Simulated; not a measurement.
System: PbO, space group Cmme, 4 atoms in the primitive cell.

```xyz
4
Lattice="3.9900 0.0798 0.0000 0.0798 3.9900 0.0000 0.0000 0.0000 5.0100" Properties=species:S:1:pos:R:3 pbc="T T T"
Pb    1.9950    0.0399    3.8076
Pb    0.0399    1.9950    1.2024
O     2.0349    2.0349    0.0000
O     0.0000    0.0000    0.0000
```

Method: PBEsol, built-in PAW, no spin polarisation, no spin-orbit coupling, 6×6×5 k mesh, 420 eV cutoff.

What will the band structure and density of states look like? The path is Γ–X–S–R–A–Z–Γ–Y–X1–A1–T–Y|Z–T.

The bands leave a gap. The gap along this path is 1.05 eV and indirect, from the valence-band top between Γ and X to the conduction-band bottom at Y; the smallest direct gap is 1.86 eV, at Y. At X the lowest conduction band lies only 0.02 eV higher. At Γ the top valence band lies only 0.02 eV lower. The top valence band spans 1.7 eV and the lowest conduction band 2.5 eV. The direct gaps are 4.00 eV at R, 1.86 eV at Y and 2.34 eV at Γ.

Spin-orbit coupling is left out, which matters for Pb. The PAW data sets were made with another functional. The cell is under a strain of +4 % (shear). In reduced coordinates of the cell that was run, X is (0.481, −0.481, 0), S is (0, −0.5, 0), R is (0, −0.5, −0.5), A is (0.481, −0.481, −0.5), Z is (0, 0, −0.5), Y is (−0.5, −0.5, 0), X1 is (−0.481, −0.519, 0), A1 is (−0.481, −0.519, −0.5) and T is (−0.5, −0.5, −0.5).

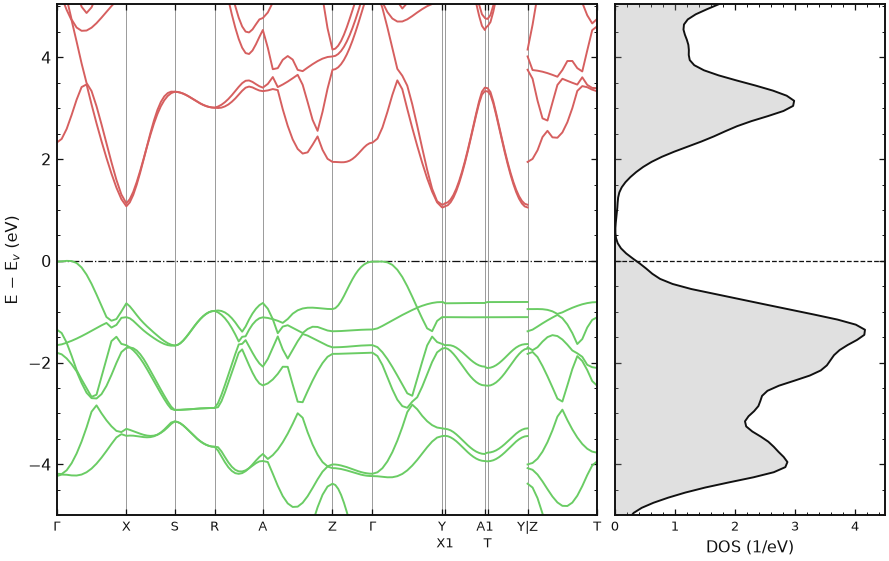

Band structure and density of states. Energies are counted from the top of the valence band. The DOS curve is built from the levels of the k mesh with Gaussians 0.55 eV wide, which also blur the band edges; ripples of that width can come from the mesh.

The PBEsol band structure behind this (4 atoms in its input) needed 12 s (wall time) on 2 threads of AMD EPYC 7R43 (Zen 3), with a peak memory of 0.47 GiB. Command: `dft run input.yaml --threads 2 --pin off --max-ram 5632MiB --backend cpu --events-out ev --progress --plain --runs-dir out`. The host was shared, so the time is rough. The program was a development build.
